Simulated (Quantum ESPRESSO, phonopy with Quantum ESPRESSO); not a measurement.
# KF (Carobbiite): linear response and finite displacements, part 3 of 4

Aim: phonons of KF (Carobbiite) by perturbation theory and by displaced supercells.

Quantum ESPRESSO 7.5; DFT PBE, scalar-relativistic, plane waves, GBRV ultrasoft pseudopotentials.

So far, highest frequency (cm⁻¹): step 7 (interpolated phonon bands) 305. The relaxed cell has a = 5.398 Å (conventional setting).

**8. Density of states**

Sums over the zone need many more wavevectors than were solved, so the interpolation is sampled on a dense mesh.

File matdyn.in:

```
 &input
    asr='crystal',
    flfrc='x.fc',
    dos=.true.,
    fldos='x.dos',
    nk1=14,
    nk2=14,
    nk3=14,
    deltaE=1.0,
 /
```

Launch:

```bash
matdyn.x -in matdyn.in > matdyn.out
```

Numbers of over 12 decimals in the logs are rounded to 6 here.

The log of the run:

```text
[banner, memory and clock lines left out]
Program MATDYN v.7.5

 mass for atomic type   1 not given; uses mass from file x.fc
 mass for atomic type   2 not given; uses mass from file x.fc
 Norm of the difference between old and new effective charges:    9.228e-17

 Norm of the difference between old and new force-constants:   1.25966e-05
```

The job ended after 2.2 s (1 thread of Arm Neoverse V2, shared host).

Numbers from this step:

| Quantity | Value |
| --- | --- |
| share of modes beyond 3i cm⁻¹ on the dense interpolated mesh | 0 |
| zero-point energy per atom | 28.81 meV |
| heat capacity at 300 K | 23.73 J/(mol atoms K) |
| vibrational entropy at 300 K | 34.44 J/(mol atoms K) |

The phonon density of states has structure finer than the step of the table below, so its rows give means over 10 cm⁻¹, whole bins alone (the curve runs from 0 to 304 cm⁻¹). Peaks (cm⁻¹: height): total 106.0: 0.0787, 160.0: 0.0739, 170.0: 0.0959, 180.0: 0.0858, 198.0: 0.0208; F 160.0: 0.0489, 170.0: 0.0630, 180.0: 0.0561, 198.0: 0.0197; K 106.0: 0.0709, 154.0: 0.0331, 170.0: 0.0329, 180.0: 0.0297.

Tetrahedra. Table of phonon density of states by wavenumber; means over each step; values in 1/cm⁻¹/cell:

```tsv
wavenumber (cm⁻¹)	total	F	K
10	4.7e-5	1.5e-5	3.3e-5
20	2.2e-4	7.4e-5	1.5e-4
30	9.5e-4	3.0e-4	6.5e-4
40	0.00208	6.4e-4	0.00145
50	0.00357	0.00105	0.00252
60	0.00585	0.00163	0.00421
70	0.00937	0.00245	0.00692
80	0.0153	0.00369	0.0116
90	0.0298	0.00660	0.0231
100	0.0519	0.00831	0.0436
110	0.0470	0.00532	0.0417
120	0.0271	0.00363	0.0235
130	0.0195	0.00309	0.0164
140	0.00975	0.00222	0.00753
150	0.0372	0.0144	0.0228
160	0.0655	0.0392	0.0263
170	0.0752	0.0503	0.0249
180	0.0739	0.0503	0.0236
190	0.0272	0.0214	0.00575
200	0.0157	0.0149	8.2e-4
210	0.0123	0.0117	6.1e-4
220	0.0116	0.0108	8.2e-4
230	0.0115	0.0104	0.00110
240	0.0116	0.0102	0.00142
250	0.0108	0.00912	0.00169
260	0.00805	0.00632	0.00173
270	0.00641	0.00478	0.00162
280	0.00505	0.00363	0.00142
290	0.00365	0.00255	0.00110
```

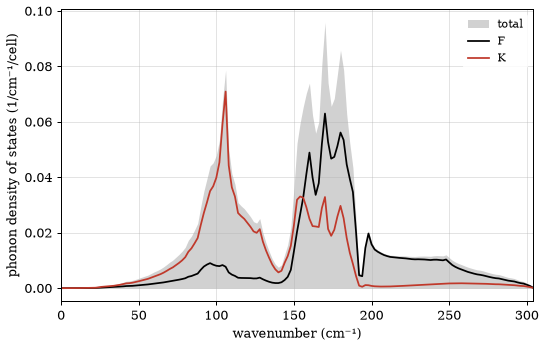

Phonon density of states, plotted against wavenumber.

Harmonic thermodynamic functions per atom, summed over the density of states scaled to three modes an atom; melting is ignored. Thermodynamic functions:

```tsv
T (K)	F_vib (meV/atom)	S (J/mol-atom/K)	C_V (J/mol-atom/K)
0	28.81	0	0
50	28.42	2.912	7.213
100	24.79	11.25	16.69
200	5.48	25.07	22.34
300	-25.63	34.44	23.73
400	-65.07	41.35	24.25
500	-110.8	46.79	24.49
600	-161.7	51.27	24.63
700	-216.9	55.07	24.71
800	-275.7	58.37	24.77
900	-337.7	61.29	24.8
1000	-402.6	63.91	24.83
```

At 300 K the heat capacity has reached 95 % of the Dulong-Petit value.

**9. Zone-centre analysis**

A rigid shift of the crystal must cost nothing, but grids and finite bases break this; the acoustic sum rule is imposed before the matrix is diagonalised again. With Born charges the intensities follow, and the static dielectric tensor.

File dynmat.in:

```
 &input
    fildyn='x.dyn1',
    asr='simple',
    fileig='dynmat.eig',
    lperm=.true.,
 /
```

Launch:

```bash
dynmat.x -in dynmat.in > dynmat.out
```

The log of the run:

```text
[banner, memory and clock lines left out]
Program DYNMAT v.7.5

     Reading Dynamical Matrix from file x.dyn1
     ...Force constants read
     ...epsilon and Z* read
     A direction for q was not specified:TO-LO splitting will be absent

     Polarizability (A^3 units)
     multiply by 0.757617 for Clausius-Mossotti correction
         3.003619   -0.000000   -0.000000
        -0.000000    3.003619    0.000000
        -0.000000    0.000000    3.003619

     IR activities are in (D/A)^2/amu units

# mode   [cm-1]    [THz]      IR
    1      0.00    0.0000    0.0000
    2      0.00    0.0000    0.0000
    3      0.00    0.0000    0.0000
    4    170.44    5.1095    2.3032
    5    170.44    5.1095    2.3032
    6    170.44    5.1095    2.3032

Electronic dielectric permittivity tensor (relative, adimensional)
         1.959785   -0.000000   -0.000000
        -0.000000    1.959785    0.000000
        -0.000000    0.000000    1.959785

 ... with zone-center polar mode contributions
         6.259908    0.000000    0.000000
         0.000000    6.259908    0.000000
         0.000000    0.000000    6.259908
```

The job ended after 0.47 s (1 thread).

Read from the output:

```
mean static dielectric constant : 6.260
```

Unit eigenvectors of the mass-weighted matrix after the sum rule; no LO-TO term. Modes at Γ, with each element's share of the kinetic energy:

```tsv
mode	frequency (cm⁻¹)	symmetry	K %	F %
1	0.0	acoustic	67	33
2	0.0	acoustic	67	33
3	0.0	acoustic	67	33
4	170.4	T1u	33	67
5	170.4	T1u	33	67
6	170.4	T1u	33	67
```

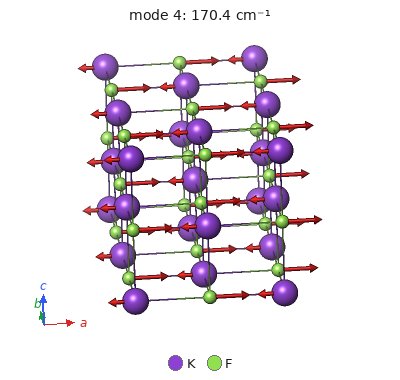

Displacement patterns of mode 4 at Γ; arrows are exaggerated. 1×2×1 conventional cells are drawn. Some periodic images of atoms are drawn too.

Degenerate modes summed, no LO-TO term. Lines of the infrared spectrum (strongest = 100):

```tsv
position (cm⁻¹)	lines merged	label	IR intensity, relative
170	3	T1u	100
```

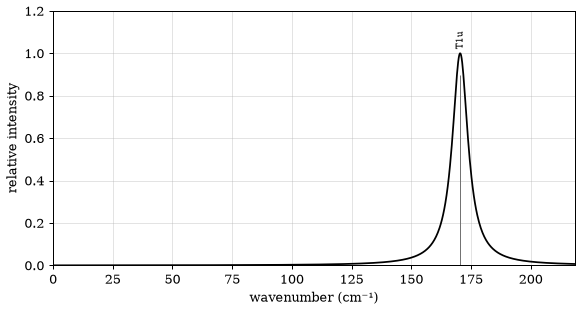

The infrared spectrum, broadened with Lorentzians of width 8 cm⁻¹; bars mark the lines.

Static dielectric tensor (ions relaxed, fixed cell):

```
6.26 0.00 0.00
0.00 6.26 0.00
0.00 0.00 6.26
```

The rule moves no optical mode by more than 0.1 cm⁻¹.

**10. Sum rules set otherwise: a sum rule for molecules or wires on a crystal**

This rule also removes rotations, which suits molecules and not a crystal; it is tried to see the harm.

File dynmat.in:

```
 &input
    fildyn='x.dyn1',
    asr='zero-dim',
    fileig='dynmat.eig',
    lperm=.true.,
 /
```

Launch:

```bash
dynmat.x -in dynmat.in > dynmat.out
```

The log of the run:

```text
[banner, memory and clock lines left out]
Program DYNMAT v.7.5

     Reading Dynamical Matrix from file x.dyn1
     ...Force constants read
     ...epsilon and Z* read
     Acoustic Sum Rule: || Z*(ASR) - Z*(orig)|| =    2.259558E+00
     Acoustic Sum Rule: ||dyn(ASR) - dyn(orig)||=    7.947990E-02
     A direction for q was not specified:TO-LO splitting will be absent

     Polarizability (A^3 units)
     multiply by 0.757617 for Clausius-Mossotti correction
         3.003619   -0.000000   -0.000000
        -0.000000    3.003619    0.000000
        -0.000000    0.000000    3.003619

     IR activities are in (D/A)^2/amu units

# mode   [cm-1]    [THz]      IR
    1     -0.00   -0.0000    0.0000
    2     -0.00   -0.0000    0.0000
    3      0.00    0.0000    0.0000
    4      0.00    0.0000    0.0000
    5      0.00    0.0000    0.0000
    6    170.41    5.1086    2.3032

Electronic dielectric permittivity tensor (relative, adimensional)
         1.959785   -0.000000   -0.000000
        -0.000000    1.959785    0.000000
        -0.000000    0.000000    1.959785

 ... with zone-center polar mode contributions
         3.393669   -1.433884   -1.433884
        -1.433884    3.393669    1.433884
        -1.433884    1.433884    3.393669
```

The job ended after 0.47 s (1 thread).

The run ended normally, but on settings that are not sound.

The fault: a sum rule for molecules or wires on a crystal; 2 optical modes are projected out to zero frequency, as if they were rotations, and the static dielectric tensor is spoilt.

For a crystal the rule has to be 'simple' or 'crystal'.

Zone-centre frequencies as printed; negative means imaginary. Modes:

```tsv
mode	frequency (cm⁻¹)
1	0
2	0
3	0
4	0
5	0
6	170.4
```

**11. Sum rules set otherwise (asr crystal)**

The rule can be imposed in more than one way; the choices should agree where the raw error is small.

File dynmat.in:

```
 &input
    fildyn='x.dyn1',
    asr='crystal',
    fileig='dynmat.eig',
    lperm=.true.,
 /
```

Launch:

```bash
dynmat.x -in dynmat.in > dynmat.out
```

The log of the run:

```text
[banners, grids, parts of the stress and lines that vanish by symmetry left out]
[banner, memory and clock lines left out]
Program DYNMAT v.7.5

     Reading Dynamical Matrix from file x.dyn1
     ...Force constants read
     ...epsilon and Z* read
     Acoustic Sum Rule: || Z*(ASR) - Z*(orig)|| =    5.324806E-03
     Acoustic Sum Rule: ||dyn(ASR) - dyn(orig)||=    3.562850E-05
     A direction for q was not specified:TO-LO splitting will be absent

     Polarizability (A^3 units)
     multiply by 0.757617 for Clausius-Mossotti correction
         3.003619   -0.000000   -0.000000
        -0.000000    3.003619    0.000000
[...]
IR activities are in (D/A)^2/amu units

# mode   [cm-1]    [THz]      IR
    1      0.00    0.0000    0.0000
    2      0.00    0.0000    0.0000
    3      0.00    0.0000    0.0000
    4    170.41    5.1086    2.3032
    5    170.41    5.1086    2.3032
    6    170.41    5.1086    2.3032

Electronic dielectric permittivity tensor (relative, adimensional)
[...]
... with zone-center polar mode contributions
[...]
-0.000000    6.261437    0.000000
         0.000000    0.000000    6.261437
```

It took 0.47 s on 1 thread.

Numbers from this step:

* mean static dielectric constant: 6.261

Zone-centre frequencies as printed; negative means imaginary. Modes:

```tsv
mode	frequency (cm⁻¹)
1	0
2	0
3	0
4	170.4
5	170.4
6	170.4
```

Against the first rule no mode moves by more than 0.1 cm⁻¹.

**12. The LO-TO splitting (1 0 0)**

A longitudinal polar mode sets up a macroscopic field that stiffens it; the term hangs on the direction from which q goes to zero.

File dynmat.in:

```
 &input
    fildyn='x.dyn1',
    asr='simple',
    fileig='dynmat.eig',
    q(1)=1.0,
    q(2)=0.0,
    q(3)=0.0,
 /
```

Launch:

```bash
dynmat.x -in dynmat.in > dynmat.out
```

The log of the run:

```text
[banner, memory and clock lines left out]
Program DYNMAT v.7.5

     Reading Dynamical Matrix from file x.dyn1
     ...Force constants read
     ...epsilon and Z* read

     Polarizability (A^3 units)
     multiply by 0.757617 for Clausius-Mossotti correction
         3.003619   -0.000000   -0.000000
        -0.000000    3.003619    0.000000
        -0.000000    0.000000    3.003619

     IR activities are in (D/A)^2/amu units

# mode   [cm-1]    [THz]      IR
    1     -0.00   -0.0000    0.0000
    2      0.00    0.0000    0.0000
    3      0.00    0.0000    0.0000
    4    170.44    5.1095    2.3032
    5    170.44    5.1095    2.3032
    6    304.61    9.1319    2.3032
```

Wall time 0.47 s (1 thread).

Numbers from this step:

```
highest mode moved by the LO-TO term : 304.6 cm⁻¹
```

Zone-centre frequencies as printed; negative means imaginary. Modes:

```tsv
mode	frequency (cm⁻¹)
1	0
2	0
3	0
4	170.4
5	170.4
6	304.6
```

The field moves one mode, from 170 to 305 cm⁻¹; the others stay.

**13. The dispersion under another sum rule (asr all)**

The sum rule corrects the force constants themselves, so it can shift branches at any wavevector, low ones most.

File matdyn.in:

```
 &input
    asr='all',
    flfrc='x.fc',
    flfrq='x.freq',
    flvec='x.modes',
    q_in_band_form=.true.,
    q_in_cryst_coord=.true.,
 /
8
  0.0000000   0.0000000   0.0000000   8  ! GAMMA
  0.0000000   0.5000000   0.5000000   8  ! X
  0.0000000   0.6250000   0.3750000   1  ! U
 -0.3750000   0.3750000  -0.0000000   8  ! K
  0.0000000   0.0000000   0.0000000   8  ! GAMMA
  0.0000000   0.5000000   0.0000000   8  ! L
 -0.2500000   0.5000000   0.2500000   8  ! W
  0.0000000   0.5000000   0.5000000   1  ! X
```

Launch:

```bash
matdyn.x -in matdyn.in > matdyn.out
```

The log of the run:

```text
[banner, memory and clock lines left out]
Program MATDYN v.7.5

 mass for atomic type   1 not given; uses mass from file x.fc
 mass for atomic type   2 not given; uses mass from file x.fc

     WARNING: To use asr = 'all' for infrared-active solids, i.e., solids with nonzero
     Born effective charge, one must set read_lr = .true. in the matdyn.x input. Also,
     the flfrc file must have been constructed with write_lr = .true. in the q2r.x input.
     If the system is infrared inactive and you have nonzero Born effective charge due to
     numerical noise, you can ignore this warning.

 Norm of the difference between old and new effective charges:    9.228e-17

 Huang before:    1   1   1   2,   residual stress:  -0.000000
 Huang before:    1   1   1   3,   residual stress:  -0.000000
 Huang before:    1   1   2   2,   residual stress:  -0.000000
 Huang before:    1   1   2   3,   residual stress:  -0.000000
 Huang before:    1   1   3   3,   residual stress:   0.000000
 Huang before:    1   2   1   3,   residual stress:  -0.000000
 Huang before:    1   2   2   2,   residual stress:   0.000000
 Huang before:    1   2   2   3,   residual stress:  -0.000000
 Huang before:    1   2   3   3,   residual stress:   0.000000
 Huang before:    1   3   2   2,   residual stress:  -0.000000
 Huang before:    1   3   2   3,   residual stress:  -0.000000
 Huang before:    1   3   3   3,   residual stress:  -0.000000
 Huang before:    2   2   2   3,   residual stress:  -0.000000
 Huang before:    2   2   3   3,   residual stress:   0.000000
 Huang before:    2   3   3   3,   residual stress:   0.000000

 Norm of the difference between old and new force-constants:   1.25966e-05

   You are using asr="all", please consider citing C. Lin, S. Ponc\'e and N. Marzari, npj Comput Mater 8, 236 (2022).
```

The job ended after 0.51 s (1 thread).

At the labelled points the branches move by no more than 0.1 cm⁻¹. The log warns that this rule wants the long-range part of the force constants stored apart (write_lr, read_lr) in a polar crystal, which was not done.

**14. Forces on displaced supercells**

Forces on all atoms of a supercell with one atom moved give a row of the force constants; symmetry keeps the number of cells small.

phonopy's generate_displacements, with the cell and distance of the script printed below, gave the displaced supercells; each was written as a pw.x input.

File disp-001.in:

```
 &control
    calculation='scf',
    prefix='x',
    outdir='./tmp',
    pseudo_dir='./pseudo',
    tprnfor=.true.,
 /
 &system
    ibrav=0,
    nat=16,
    ntyp=2,
    ecutwfc=45.0,
    ecutrho=270.0,
    occupations='fixed',
    nbnd=66,
 /
 &electrons
    conv_thr=1.0d-10,
    mixing_beta=0.7,
    electron_maxstep=100,
 /
ATOMIC_SPECIES
 K      39.0983  K.upf
 F      18.9984  F.upf
CELL_PARAMETERS angstrom
    -5.398173388    0.000000000    5.398173388
     0.000000000    5.398173388    5.398173388
    -5.398173388    5.398173388    0.000000000
ATOMIC_POSITIONS crystal
 K      0.002619800   0.000000000   0.000000000
 K      0.500000000   0.000000000   0.000000000
 K      0.000000000   0.500000000   0.000000000
 K      0.500000000   0.500000000   0.000000000
 K      0.000000000   0.000000000   0.500000000
 K      0.500000000   0.000000000   0.500000000
 K      0.000000000   0.500000000   0.500000000
 K      0.500000000   0.500000000   0.500000000
 F      0.250000000   0.250000000   0.250000000
 F      0.750000000   0.250000000   0.250000000
 F      0.250000000   0.750000000   0.250000000
 F      0.750000000   0.750000000   0.250000000
 F      0.250000000   0.250000000   0.750000000
 F      0.750000000   0.250000000   0.750000000
 F      0.250000000   0.750000000   0.750000000
 F      0.750000000   0.750000000   0.750000000
K_POINTS automatic
 3 3 3 0 0 0
```

Launch:

```bash
OMP_NUM_THREADS=1 pw.x -in disp-001.in > disp-001.out
```

The log of the run:

```text
[banners, grids, parts of the stress and lines that vanish by symmetry left out]
[banner, memory and clock lines left out]
Program PWSCF v.7.5

[...]
kinetic-energy cutoff     =      45.0000  Ry
     charge density cutoff     =     270.0000  Ry
     scf convergence threshold =      1.0E-10
[...]
Exchange-correlation=  SLA  PW   PBX  PBC
                           (   1   4   3   4   0   0   0)
[...]
4 Sym. Ops. (no inversion) found
[...]
number of k points=     8
[...]
c_bands:  1 eigenvalues not converged
[...]
End of self-consistent calculation
[...]
highest occupied, lowest unoccupied level (ev):     1.3023    7.3207
!    total energy              =    -846.78964101 Ry
[...]
convergence has been achieved in  15 iterations
[...]
atom    1 type  1   force =     0.00143739    0.00000000   -0.00143739
     atom    2 type  1   force =    -0.00050361    0.00000000    0.00050361
     atom    3 type  1   force =     0.00006846    0.00032403    0.00017779
     atom    4 type  1   force =    -0.00017779   -0.00032403   -0.00006846
     atom    5 type  1   force =    -0.00017779    0.00032403   -0.00006846
     atom    6 type  1   force =     0.00006846   -0.00032403    0.00017779
     atom    7 type  1   force =     0.00014659    0.00000000   -0.00014659
     atom    8 type  1   force =    -0.00010937   -0.00000000    0.00010937
     atom    9 type  2   force =     0.00004235   -0.00000160   -0.00004235
     atom   10 type  2   force =    -0.00008219   -0.00000071    0.00008219
     atom   11 type  2   force =    -0.00027263   -0.00000000    0.00008165
     atom   12 type  2   force =    -0.00008249   -0.00000000    0.00023588
     atom   13 type  2   force =    -0.00008165   -0.00000000    0.00027263
     atom   14 type  2   force =    -0.00023588   -0.00000000    0.00008249
     atom   15 type  2   force =    -0.00008219    0.00000071    0.00008219
     atom   16 type  2   force =     0.00004235    0.00000160   -0.00004235
     Total force =     0.002365     Total SCF correction =     0.000002

     XML data file, charge density, pseudopotentials, collected wavefunctions
```

Wall time 3.9 min (1 thread).

Read from the output:

```
gap on the k-mesh : 6.018 eV
```

**15. Displaced cells**

disp-002.in, as its differences from disp-001.in of step 14:

```diff
@@ -29,3 +29,3 @@
 ATOMIC_POSITIONS crystal
- K      0.002619800   0.000000000   0.000000000
+ K      0.000000000   0.000000000   0.000000000
  K      0.500000000   0.000000000   0.000000000
@@ -37,3 +37,3 @@
  K      0.500000000   0.500000000   0.500000000
- F      0.250000000   0.250000000   0.250000000
+ F      0.252619800   0.250000000   0.250000000
  F      0.750000000   0.250000000   0.250000000
```

Launch:

```bash
OMP_NUM_THREADS=1 pw.x -in disp-002.in > disp-002.out
```

The log of the run:

```text
[banners, grids, parts of the stress and lines that vanish by symmetry left out]
[banner, memory and clock lines left out]
Program PWSCF v.7.5

[...]
kinetic-energy cutoff     =      45.0000  Ry
     charge density cutoff     =     270.0000  Ry
     scf convergence threshold =      1.0E-10
[...]
Exchange-correlation=  SLA  PW   PBX  PBC
                           (   1   4   3   4   0   0   0)
[...]
4 Sym. Ops. (no inversion) found ( 2 have fractional translation)
[...]
number of k points=     8
[...]
c_bands:  1 eigenvalues not converged
[...]
End of self-consistent calculation
[...]
highest occupied, lowest unoccupied level (ev):     1.3021    7.3206
!    total energy              =    -846.78964586 Ry
[...]
convergence has been achieved in  14 iterations
[...]
atom    1 type  1   force =     0.00004302    0.00000228   -0.00004302
     atom    2 type  1   force =    -0.00008254   -0.00000009    0.00008254
     atom    3 type  1   force =    -0.00023601    0.00000000    0.00008187
     atom    4 type  1   force =    -0.00008298   -0.00000000    0.00027049
     atom    5 type  1   force =    -0.00008187    0.00000000    0.00023601
     atom    6 type  1   force =    -0.00027049    0.00000000    0.00008298
     atom    7 type  1   force =    -0.00008254    0.00000009    0.00008254
     atom    8 type  1   force =     0.00004302   -0.00000228   -0.00004302
     atom    9 type  2   force =     0.00124004    0.00000000   -0.00124004
     atom   10 type  2   force =    -0.00032670   -0.00000000    0.00032670
     atom   11 type  2   force =     0.00003836    0.00023657    0.00009020
     atom   12 type  2   force =    -0.00009020   -0.00023657   -0.00003836
     atom   13 type  2   force =    -0.00009020    0.00023657   -0.00003836
     atom   14 type  2   force =     0.00003836   -0.00023657    0.00009020
     atom   15 type  2   force =     0.00014649    0.00000000   -0.00014649
     atom   16 type  2   force =    -0.00020575   -0.00000000    0.00020575
     Total force =     0.002000     Total SCF correction =     0.000003

     XML data file, charge density, pseudopotentials, collected wavefunctions
```

The job ended after 3.6 min (1 thread).

(Part 3 of 4 ends here.)

[Host names and launcher messages were left out of these logs when they were recorded.]

[Logs are printed without paths, hosts, clocks, repeated set-up lines and the standing remarks that a program may print on its own settings, such as how far it seeks lower states.]

[Hosts, paths, dates, database ids (printed as entryN), source tags and the programs' standing remarks are cut or masked in the printed files.]
